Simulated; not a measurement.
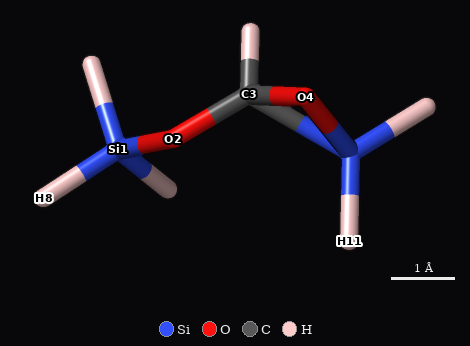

Figure 1. The structure as given in the input (stick view, seen at a tilt; atoms are numbered from 1 in the order of the input). Bond lengths as drawn: C–H 1.12 Å, C–O 1.42 to 1.51 Å, C–Si 1.90 Å, H–Si 1.45 to 1.54 Å and O–Si 1.60 to 1.66 Å.

**Geometry relaxation, with input and output: CH$_{6}$O$_{2}$Si$_{2}$**

System: CH$_{6}$O$_{2}$Si$_{2}$, SMILES [SiH3]OC1O[SiH2]1.
Method: RKS PBE-D4/def2-SVP.

The geometry: force-field start. Figures and captions count atoms from 1; the log counts them from 0 in places.

Input file
```yaml
crystal:
  periodic: [false, false, false]
  atoms:
    - {symbol: Si, position_ang: [-1.919800, 0.195800, 0.276700]}
    - {symbol: O, position_ang: [-0.577400, -0.509700, 0.780100]}
    - {symbol: C, position_ang: [0.655100, 0.154900, 0.528600]}
    - {symbol: O, position_ang: [1.911400, -0.630900, 0.824300]}
    - {symbol: Si, position_ang: [1.812400, -0.501900, -0.827600]}
    - {symbol: H, position_ang: [-2.101500, 1.575000, 0.931400]}
    - {symbol: H, position_ang: [-1.839600, 0.470100, -1.195800]}
    - {symbol: H, position_ang: [-3.108000, -0.592900, 0.552600]}
    - {symbol: H, position_ang: [0.784300, 1.231100, 0.795400]}
    - {symbol: H, position_ang: [2.940400, 0.362400, -1.234400]}
    - {symbol: H, position_ang: [1.507900, -1.810900, -1.410700]}
basis:
  gaussian: {orbitals: def2-SVP}
hamiltonian: {xc: pbe, dispersion: d4}
relax: {f_tol: 0.03, max_steps: 200}
```

Run on 4 threads of Arm Neoverse V2, 23 GiB of memory available, shared host.

Run as:
```bash
dft run in.yaml --threads 4 --pin off --events-out ev --progress --plain --max-ram 10444MiB
```

Output
```
Functional definition: PBE
  name "PBE"
  cite "Perdew, Burke & Ernzerhof, Phys. Rev. Lett. 77, 3865 (1996) doi:10.1103/PhysRevLett.77.3865"
  parent pbe
  parameter kappa = 0.804
  parameter beta = 0.06672455060314922
  exchange = pbe_x(kappa = kappa, mu = beta*pi^2/3)
  correlation = pbe_c(beta = beta)
1184 factors; their error is unknown
mean field evaluation 1: about -20952.5673 eV, gradient 6.1e1 eV
mean field evaluation 2: about -20897.4082 eV, gradient 1.7e2 eV
mean field evaluation 4: about -20959.5186 eV, gradient 1.9e1 eV
mean field evaluation 8: about -20960.1947 eV, gradient 1.2e-1 eV
mean field evaluation 16: about -20960.1096 eV, gradient 4.3e-4 eV
mean field -20960.10956738 eV, -770.2698193288 hartree, gradient 2.5e-5 eV, S^2 0.000000; 0 other end points of the search recorded, 0 dependent functions left out
the calculation of the forces begins
reference -20960.10960608 eV, -770.2698207509 hartree; 28, 28 occupied and 80, 80 virtual orbitals, 1184 factors
relax step   1: F+E_penalty+E_count = -20960.35200222 eV  Δ(F+E_penalty+E_count) = +0.000e0 eV  max|allowed force component| = 3.913e0 eV/Å  Δτ_max = 0.0000 Å  (29 SCF iters, accepted)
these checks for a lower state are left out or cut short: starts, cluster_reference, orbital_swaps, neighbouring_geometries, increment
1184 factors; their error is unknown
mean field -20960.59063319 eV, -770.2874981713 hartree, gradient 6.3e-6 eV, S^2 0.000000; 0 other end points of the search recorded, 0 dependent functions left out
[... from here on the field's lines of each further geometry are left out, up to the last ...]
relax step   2: F+E_penalty+E_count = -20960.83099000 eV  Δ(F+E_penalty+E_count) = -4.790e-1 eV  max|allowed force component| = 1.870e0 eV/Å  Δτ_max = 0.1159 Å  (30 SCF iters, accepted)
relax step   3: F+E_penalty+E_count = -20960.95150790 eV  Δ(F+E_penalty+E_count) = -1.205e-1 eV  max|allowed force component| = 4.869e-1 eV/Å  Δτ_max = 0.0751 Å  (30 SCF iters, accepted)
relax step   4: F+E_penalty+E_count = -20960.97299177 eV  Δ(F+E_penalty+E_count) = -2.148e-2 eV  max|allowed force component| = 1.732e-1 eV/Å  Δτ_max = 0.0777 Å  (30 SCF iters, accepted)
relax step   5: F+E_penalty+E_count = -20960.97650415 eV  Δ(F+E_penalty+E_count) = -3.512e-3 eV  max|allowed force component| = 1.303e-1 eV/Å  Δτ_max = 0.0563 Å  (31 SCF iters, accepted)
relax step   6: F+E_penalty+E_count = -20960.97849266 eV  Δ(F+E_penalty+E_count) = -1.989e-3 eV  max|allowed force component| = 6.706e-2 eV/Å  Δτ_max = 0.0520 Å  (31 SCF iters, accepted)
relax step   7: F+E_penalty+E_count = -20960.97990018 eV  Δ(F+E_penalty+E_count) = -1.408e-3 eV  max|allowed force component| = 1.129e-1 eV/Å  Δτ_max = 0.0576 Å  (31 SCF iters, accepted)
relax step   8: F+E_penalty+E_count = -20960.98149833 eV  Δ(F+E_penalty+E_count) = -1.598e-3 eV  max|allowed force component| = 1.237e-1 eV/Å  Δτ_max = 0.0712 Å  (31 SCF iters, accepted)
relax step   9: F+E_penalty+E_count = -20960.98303752 eV  Δ(F+E_penalty+E_count) = -1.539e-3 eV  max|allowed force component| = 1.429e-1 eV/Å  Δτ_max = 0.1252 Å  (30 SCF iters, accepted)
relax step  10: F+E_penalty+E_count = -20960.98479147 eV  Δ(F+E_penalty+E_count) = -1.754e-3 eV  max|allowed force component| = 1.189e-1 eV/Å  Δτ_max = 0.0170 Å  (33 SCF iters, accepted)
relax step  11: F+E_penalty+E_count = -20960.98540685 eV  Δ(F+E_penalty+E_count) = -6.154e-4 eV  max|allowed force component| = 1.929e-1 eV/Å  Δτ_max = 0.0606 Å  (30 SCF iters, accepted)
relax step  12: F+E_penalty+E_count = -20960.98736778 eV  Δ(F+E_penalty+E_count) = -1.961e-3 eV  max|allowed force component| = 6.031e-2 eV/Å  Δτ_max = 0.0394 Å  (31 SCF iters, accepted)
the calculation of the forces begins
reference -20960.74139280 eV, -770.2930384846 hartree; 28, 28 occupied and 80, 80 virtual orbitals, 1184 factors
relax step  13: F+E_penalty+E_count = -20960.98767374 eV  Δ(F+E_penalty+E_count) = -3.060e-4 eV  max|allowed force component| = 2.968e-2 eV/Å  Δτ_max = 0.0214 Å  (31 SCF iters, accepted)
```

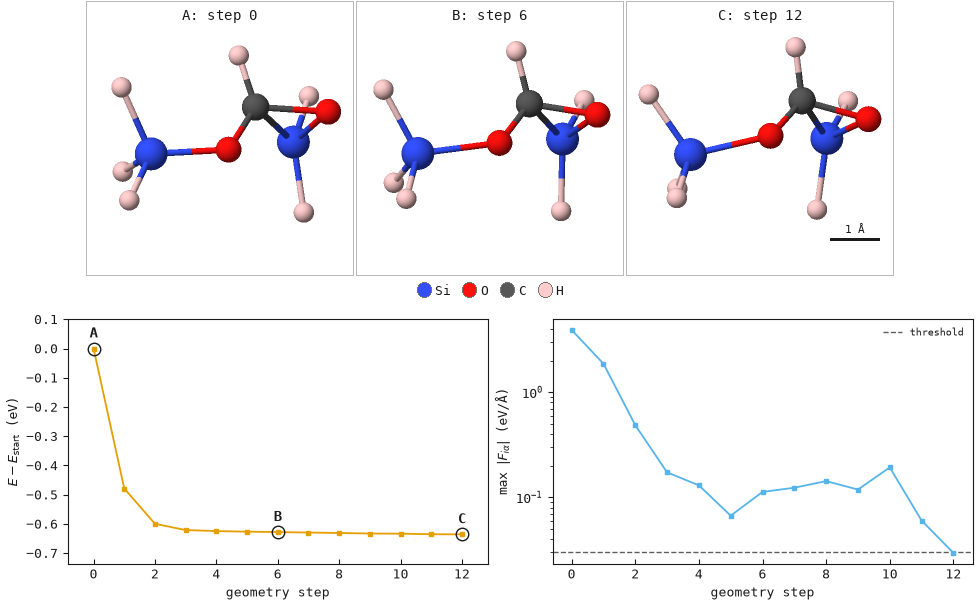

Figure 2. Frames of the relaxation (ball-and-stick view, seen at a tilt) above the curves, on which the letters mark them (the first geometry is step 0 here and step 1 in the log).

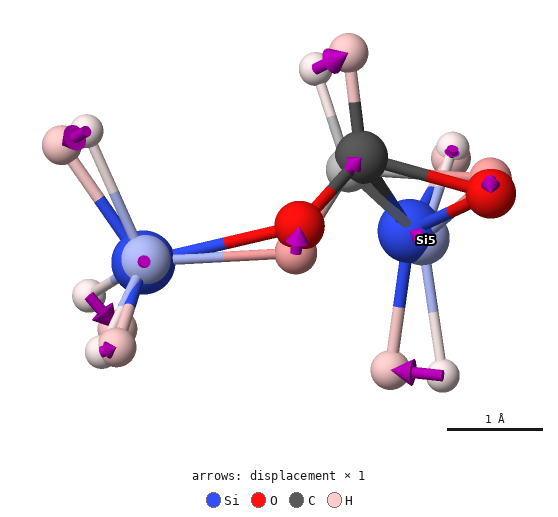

Figure 3. Start (faint) and end (solid) with the displacements as pink arrows, at true length (ball-and-stick view, seen at a tilt). The two geometries are laid on each other by the best rigid fit. The atom that moves furthest after the best rigid fit is H11 (0.57 Å). By element the largest moves are H 0.57 Å, O 0.31 Å, C 0.21 Å, Si 0.16 Å. Among the contacts that change: Si1–O2 1.598 → 1.692 Å, C3–O4 1.511 → 1.425 Å, O4–Si5 1.660 → 1.731 Å, Si1–H8 1.453 → 1.497 Å. Among the angles that change: H10–Si5–H11 124.9° → 114.5°, O4–Si5–H10 105.9° → 114.7°, O2–C3–H9 120.6° → 112.2°. Over 12 geometry steps the energy falls by 0.636 eV. Largest force component: 3.9 eV/Å at the start, 0.03 eV/Å at the end. (Atoms are counted from 1 in the order of the input.)

```
1184 factors; their error is unknown
mean field -20960.74135419 eV, -770.2930370659 hartree, gradient 2.6e-5 eV, S^2 0.000000; 1 other end points of the search recorded, 0 dependent functions left out
the calculation of the forces begins
reference -20960.74139280 eV, -770.2930384846 hartree; 28, 28 occupied and 80, 80 virtual orbitals, 1184 factors
Total energy: -20960.98771234 eV, -770.3020905608 hartree
Atom 0 at    -1.887213     0.216528     0.186961 Å, force    -0.014179     0.004553    -0.002618 eV/Å
Atom 1 at    -0.504457    -0.315098     1.003566 Å, force     0.009622     0.002137    -0.007823 eV/Å
Atom 2 at     0.761960     0.173459     0.704477 Å, force     0.013589     0.003863     0.029684 eV/Å
Atom 3 at     1.792249    -0.796926     0.873638 Å, force    -0.010591     0.005556    -0.009661 eV/Å
Atom 4 at     1.710323    -0.384931    -0.806111 Å, force     0.008875    -0.013015    -0.001738 eV/Å
Atom 5 at    -2.172537     1.666558     0.477249 Å, force     0.002397     0.000064    -0.002986 eV/Å
Atom 6 at    -1.689315     0.048369    -1.298265 Å, force     0.002265    -0.002535     0.005126 eV/Å
Atom 7 at    -3.009645    -0.637782     0.687130 Å, force     0.002289    -0.000380    -0.000763 eV/Å
Atom 8 at     0.977153     1.133821     1.225760 Å, force    -0.007369    -0.006881    -0.006653 eV/Å
Atom 9 at     2.931040     0.295014    -1.344114 Å, force    -0.004016     0.006407    -0.000389 eV/Å
Atom 10 at     1.155643    -1.456011    -1.689690 Å, force    -0.002882     0.000230    -0.002179 eV/Å
Dipole moment:    -0.100562     0.270393    -0.390201 e Å
```

Trajectory as extended XYZ (Å, eV, eV/Å), 13 frames, from step=1 to step=13
```
11
Properties=species:S:1:pos:R:3:forces:R:3 step=1 energy=-20960.35200
Si   -1.9198    0.1958    0.2767   -2.2810   2.6727  -1.0989
O    -0.5774   -0.5097    0.7801    3.9126  -0.6471   1.2602
C     0.6551    0.1549    0.5286    1.3740  -1.4736  -1.0401
O     1.9114   -0.6309    0.8243   -1.8328   0.6146   2.1646
Si    1.8124   -0.5019   -0.8276   -0.4647   0.6626  -0.3511
H    -2.1015    1.5750    0.9314    0.0735  -0.3970  -0.0909
H    -1.8396    0.4701   -1.1958    0.0171  -0.0688  -0.2065
H    -3.1080   -0.5929    0.5526   -0.5180  -0.6939   0.2946
H     0.7843    1.2311    0.7954   -0.5067  -0.3513   0.4595
H     2.9404    0.3624   -1.2344    0.2342   0.0372  -0.7101
H     1.5079   -1.8109   -1.4107   -0.0081  -0.3554  -0.6812
11
Properties=species:S:1:pos:R:3:forces:R:3 step=2 energy=-20960.83099
Si   -1.9389    0.2397    0.2657   -1.5344   1.1065  -0.6499
O    -0.5537   -0.4557    0.7881    1.8703  -0.3606   0.3535
C     0.6587    0.1742    0.4766    1.0074  -0.7691   0.4626
O     1.8244   -0.6322    0.9009   -0.6940   0.3235   0.3777
Si    1.8644   -0.5178   -0.7919   -0.2988   0.2882  -0.0948
H    -2.1305    1.5906    0.9286    0.0107  -0.1076  -0.0850
H    -1.8781    0.4445   -1.2290   -0.0188  -0.0003   0.0210
H    -3.0945   -0.6327    0.6043   -0.0446  -0.2121   0.1121
H     0.7747    1.2090    0.8920   -0.3299  -0.1906  -0.1792
H     2.9925    0.3170   -1.3168    0.0001  -0.1137  -0.1548
H     1.5462   -1.7937   -1.4980    0.0321   0.0360  -0.1633
11
Properties=species:S:1:pos:R:3:forces:R:3 step=3 energy=-20960.95151
Si   -1.9523    0.2618    0.2471   -0.4326   0.0512  -0.1094
O    -0.5280   -0.4475    0.7955    0.2298  -0.0725   0.0003
C     0.6892    0.1587    0.5177    0.4869  -0.1494   0.2708
O     1.8214   -0.6456    0.9481   -0.3064   0.1926   0.0104
Si    1.8685   -0.5091   -0.7630   -0.0738   0.0461  -0.3489
H    -2.1506    1.6101    0.8884    0.0032   0.0107   0.0025
H    -1.9067    0.4467   -1.2505    0.0078  -0.0321   0.0428
H    -3.0684   -0.6672    0.6360    0.1164   0.0560  -0.0175
H     0.7535    1.2055    0.9061   -0.0153  -0.1108  -0.0632
H     3.0083    0.2718   -1.3546   -0.0171  -0.0444   0.1064
H     1.5303   -1.7421   -1.5502    0.0011   0.0527   0.1059
11
Properties=species:S:1:pos:R:3:forces:R:3 step=4 energy=-20960.97299
Si   -1.9748    0.2621    0.2403    0.0847   0.0250  -0.0112
O    -0.5242   -0.4302    0.7671    0.0348  -0.0934   0.0327
C     0.7123    0.1571    0.5316   -0.0157  -0.0305   0.0508
O     1.8108   -0.6638    0.9329   -0.1424   0.0385   0.0506
Si    1.8639   -0.4822   -0.7846    0.0653  -0.0204  -0.1732
H    -2.1474    1.6266    0.8529   -0.0369   0.0175  -0.0008
H    -1.9637    0.3990   -1.2584   -0.0219  -0.0002  -0.0340
H    -3.0583   -0.6651    0.6855   -0.0176  -0.0189   0.0202
H     0.7694    1.1948    0.9265    0.0552   0.0773   0.0397
H     3.0624    0.2510   -1.3030    0.0137   0.0103   0.0110
H     1.5147   -1.7061   -1.5703   -0.0194  -0.0051   0.0142
11
Properties=species:S:1:pos:R:3:forces:R:3 step=5 energy=-20960.97650
Si   -1.9583    0.2587    0.2353   -0.1303   0.0099  -0.0120
O    -0.5177   -0.4175    0.8015   -0.0018  -0.0067  -0.0209
C     0.7178    0.1633    0.5505    0.0449  -0.0647   0.0857
O     1.8000   -0.6818    0.9250    0.0160   0.0423  -0.0400
Si    1.8457   -0.4702   -0.7947    0.0304  -0.0348  -0.0305
H    -2.1679    1.6356    0.8116    0.0089  -0.0089  -0.0064
H    -1.9395    0.3603   -1.2673    0.0219  -0.0042  -0.0120
H    -3.0421   -0.6690    0.6875    0.0045   0.0092   0.0072
H     0.7982    1.1950    0.9606    0.0184   0.0460   0.0251
H     3.0595    0.2482   -1.2986    0.0004   0.0058  -0.0031
H     1.4695   -1.6794   -1.5908   -0.0130   0.0063   0.0070
11
Properties=species:S:1:pos:R:3:forces:R:3 step=6 energy=-20960.97849
Si   -1.9556    0.2523    0.2266   -0.0391   0.0143   0.0065
O    -0.5152   -0.4113    0.8146    0.0207   0.0542  -0.0116
C     0.7276    0.1642    0.5713   -0.0393  -0.0250  -0.0058
O     1.8009   -0.6949    0.9213    0.0671  -0.0121  -0.0532
Si    1.8375   -0.4603   -0.7990   -0.0368   0.0120   0.0636
H    -2.1706    1.6424    0.7704    0.0123  -0.0184  -0.0111
H    -1.9240    0.3222   -1.2792    0.0066  -0.0137   0.0132
H    -3.0401   -0.6633    0.7021    0.0083   0.0063  -0.0151
H     0.8201    1.1904    0.9967   -0.0087  -0.0117   0.0121
H     3.0564    0.2532   -1.2986   -0.0042  -0.0161  -0.0044
H     1.4281   -1.6518   -1.6057    0.0132   0.0102   0.0057
11
Properties=species:S:1:pos:R:3:forces:R:3 step=7 energy=-20960.97990
Si   -1.9484    0.2482    0.2203    0.0029  -0.0133  -0.0251
O    -0.5121   -0.4015    0.8379   -0.0221   0.0676   0.0130
C     0.7337    0.1665    0.5967    0.0111   0.0068  -0.0301
O     1.8035   -0.7103    0.9127    0.0274   0.0031  -0.0698
Si    1.8178   -0.4430   -0.8047   -0.0245   0.0011   0.1129
H    -2.1683    1.6539    0.7224    0.0111  -0.0373  -0.0131
H    -1.8997    0.2708   -1.2882    0.0072   0.0028   0.0417
H    -3.0369   -0.6582    0.7056    0.0122   0.0195  -0.0043
H     0.8418    1.1834    1.0453   -0.0184  -0.0681  -0.0224
H     3.0458    0.2539   -1.3053   -0.0107  -0.0018  -0.0058
H     1.3880   -1.6206   -1.6220    0.0038   0.0194   0.0031
11
Properties=species:S:1:pos:R:3:forces:R:3 step=8 energy=-20960.98150
Si   -1.9349    0.2391    0.2104    0.0279   0.0118  -0.0227
O    -0.5085   -0.3905    0.8731   -0.0758   0.0537   0.0182
C     0.7392    0.1666    0.6253    0.0726   0.0412  -0.0438
O     1.8057   -0.7286    0.9050   -0.0001   0.0160  -0.0751
Si    1.7937   -0.4271   -0.8067   -0.0280  -0.0013   0.1237
H    -2.1633    1.6610    0.6632    0.0135  -0.0510  -0.0169
H    -1.8555    0.2159   -1.2985    0.0012  -0.0044   0.0689
H    -3.0327   -0.6480    0.7098    0.0129   0.0117  -0.0153
H     0.8661    1.1733    1.0944   -0.0194  -0.1033  -0.0414
H     3.0216    0.2641   -1.3155   -0.0140  -0.0008  -0.0043
H     1.3337   -1.5829   -1.6398    0.0092   0.0265   0.0087
11
Properties=species:S:1:pos:R:3:forces:R:3 step=9 energy=-20960.98304
Si   -1.9111    0.2285    0.1985    0.0864   0.0060  -0.0553
O    -0.5063   -0.3689    0.9405   -0.0580   0.1058  -0.0367
C     0.7491    0.1666    0.6709    0.0727   0.0200  -0.0210
O     1.8073   -0.7604    0.8919   -0.0553   0.0566  -0.0977
Si    1.7523   -0.4037   -0.8080   -0.0585  -0.0272   0.1270
H    -2.1541    1.6758    0.5668    0.0210  -0.1137  -0.0290
H    -1.7758    0.1198   -1.3071   -0.0035   0.0214   0.1360
H    -3.0261   -0.6349    0.7013    0.0076   0.0215  -0.0012
H     0.9118    1.1548    1.1700   -0.0242  -0.1429  -0.0653
H     2.9726    0.2871   -1.3351   -0.0121  -0.0003   0.0034
H     1.2454   -1.5218   -1.6690    0.0238   0.0530   0.0397
11
Properties=species:S:1:pos:R:3:forces:R:3 step=10 energy=-20960.98479
Si   -1.9062    0.2241    0.1965    0.0640   0.0403  -0.0187
O    -0.5052   -0.3649    0.9498   -0.1189   0.0540  -0.0320
C     0.7485    0.1655    0.6736    0.0726   0.0355  -0.0041
O     1.8037   -0.7638    0.8898   -0.0072   0.0279  -0.0869
Si    1.7446   -0.4017   -0.8080   -0.0246  -0.0289   0.0924
H    -2.1514    1.6717    0.5542    0.0152  -0.0804  -0.0168
H    -1.7591    0.1164   -1.3056   -0.0085  -0.0083   0.0977
H    -3.0256   -0.6307    0.7037    0.0106   0.0044  -0.0171
H     0.9154    1.1506    1.1729   -0.0098  -0.0840  -0.0430
H     2.9620    0.2930   -1.3355   -0.0072   0.0002  -0.0005
H     1.2386   -1.5172   -1.6708    0.0138   0.0391   0.0290
11
Properties=species:S:1:pos:R:3:forces:R:3 step=11 energy=-20960.98541
Si   -1.8974    0.2236    0.1937   -0.0805   0.0206  -0.0432
O    -0.5125   -0.3312    0.9789    0.1929  -0.0094   0.0729
C     0.7508    0.1709    0.6873   -0.0349  -0.0486  -0.0640
O     1.7876   -0.7854    0.8743    0.0415  -0.0071   0.1398
Si    1.7249   -0.3941   -0.8066   -0.0247  -0.0031  -0.0983
H    -2.1659    1.6678    0.5228   -0.0230   0.0119  -0.0113
H    -1.7081    0.0857   -1.2946   -0.0266   0.0049  -0.0212
H    -3.0098   -0.6429    0.6929   -0.0303   0.0117  -0.0157
H     0.9491    1.1451    1.1868   -0.0027   0.0033   0.0501
H     2.9461    0.2930   -1.3357   -0.0065   0.0040   0.0000
H     1.2004   -1.4895   -1.6793   -0.0052   0.0117  -0.0091
11
Properties=species:S:1:pos:R:3:forces:R:3 step=12 energy=-20960.98737
Si   -1.8892    0.2200    0.1873    0.0026   0.0101   0.0068
O    -0.5047   -0.3195    0.9957   -0.0055  -0.0260   0.0292
C     0.7608    0.1711    0.7015    0.0324   0.0603  -0.0064
O     1.7975   -0.7904    0.8770   -0.0236  -0.0329   0.0140
Si    1.7123   -0.3916   -0.8053    0.0198   0.0195  -0.0144
H    -2.1752    1.6675    0.4926    0.0044  -0.0123  -0.0054
H    -1.6906    0.0658   -1.2989   -0.0028  -0.0012  -0.0053
H    -3.0085   -0.6413    0.6815   -0.0061  -0.0009  -0.0014
H     0.9714    1.1354    1.2179   -0.0148  -0.0075  -0.0110
H     2.9256    0.2987   -1.3476   -0.0031  -0.0062  -0.0004
H     1.1658   -1.4727   -1.6812   -0.0033  -0.0029  -0.0055
11
Properties=species:S:1:pos:R:3:forces:R:3 step=13 energy=-20960.98767
Si   -1.8872    0.2165    0.1870   -0.0142   0.0046  -0.0026
O    -0.5045   -0.3151    1.0036    0.0096   0.0021  -0.0078
C     0.7620    0.1735    0.7045    0.0136   0.0039   0.0297
O     1.7922   -0.7969    0.8736   -0.0106   0.0056  -0.0097
Si    1.7103   -0.3849   -0.8061    0.0089  -0.0130  -0.0017
H    -2.1725    1.6666    0.4772    0.0024   0.0001  -0.0030
H    -1.6893    0.0484   -1.2983    0.0023  -0.0025   0.0051
H    -3.0096   -0.6378    0.6871    0.0023  -0.0004  -0.0008
H     0.9772    1.1338    1.2258   -0.0074  -0.0069  -0.0067
H     2.9310    0.2950   -1.3441   -0.0040   0.0064  -0.0004
H     1.1556   -1.4560   -1.6897   -0.0029   0.0002  -0.0022
```

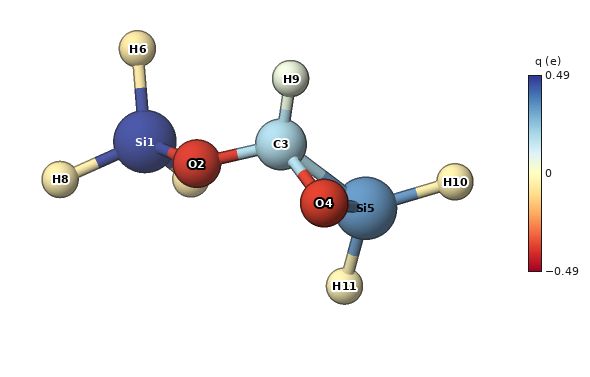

Figure 4. Mulliken charges, as the colour of each atom (ball-and-stick view, seen at a tilt; atoms are numbered from 1 in the order of the input; Mulliken charges depend strongly on the basis). By element: Si +0.34 to +0.47, O −0.38 to −0.36, C +0.19 and H −0.08 to +0.05 e.

Results in brief

```json
{"quantity": "outcome", "value": "converged"}
{"quantity": "total energy", "value": "−20960.9877 eV"}
{"quantity": "mean-field energy", "value": "−20960.7414 eV"}
{"quantity": "dispersion energy", "value": "−0.2463 eV"}
{"quantity": "SCF solution under orbital rotations", "value": "stable"}
{"quantity": "largest force (length of the vector) at the end", "value": "0.033 eV/Å"}
{"quantity": "dipole moment", "value": "2.33 D"}
{"quantity": "wall time", "value": "16 s (CPU time 56 s)"}
{"quantity": "peak memory", "value": "0.15 GiB"}
```
